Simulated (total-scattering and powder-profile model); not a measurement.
# Distances between atoms in NaFeO₂: the function G(r)

NaFeO₂ in the trigonal space group R3̄m, a = 3.019 Å and c = 15.934 Å. G(r) = 4πr(ρ(r) − ρ₀) was simulated for neutrons from the atoms' positions and thermal motion, cut at Q = 30 Å⁻¹ as a measurement would be.

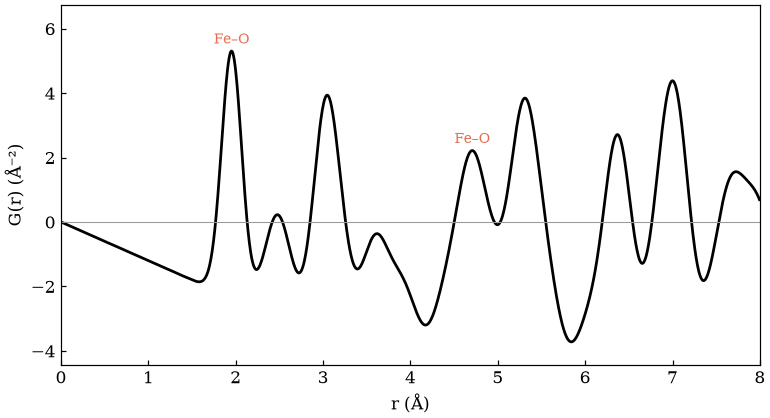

The first peak, at 1.95 Å, comes from Fe–O pairs: in the structure Fe has six O neighbours at 1.95 Å. Next come O–O pairs at 2.48 Å and Na–O pairs at 2.49 Å. Below the first distance there are no pairs, so G(r) falls along −4πρ₀r, here with ρ₀ = 0.095 atoms/Å³.
